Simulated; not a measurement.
# Which axis? Three views of TaN

TaN in the hexagonal space group P6̄2m, with a = 5.181 Å and c = 2.894 Å. This is the relaxed structure, by PBEsol.

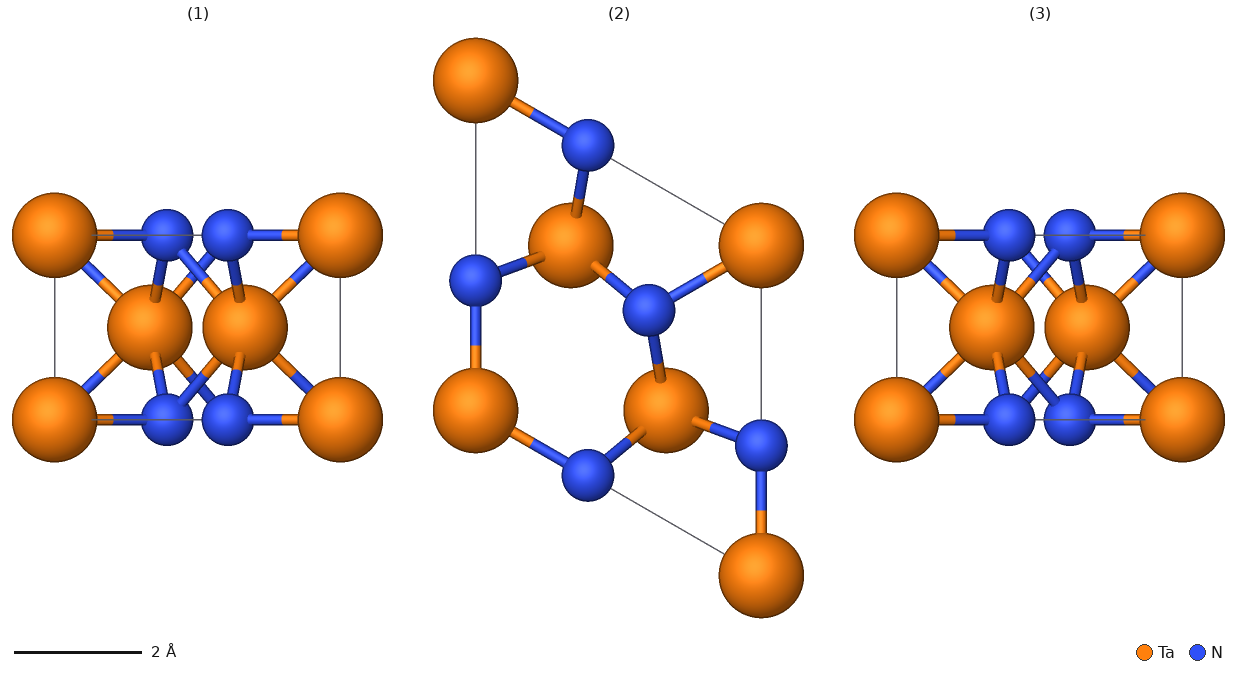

**Which panel looks down c?** Panel (2). Down c the outline of a hexagonal cell is a rhombus with angles of 60° and 120°, 5.18 Å on a side. The other two show rectangles of 4.49 by 2.89 Å, since a and b make an angle of 120° and so one of them is seen foreshortened.

Atoms that lie behind one another merge in such a view: the 20 balls drawn show at 10 places down a, 10 places down b and 11 places down c.

Cost of the run (cell relaxation, PBEsol, TaN, 6 atoms, k-mesh 9×9×14, cutoff 420 eV): 45 s of wall time on 4 threads of Arm Neoverse V1, shared host.
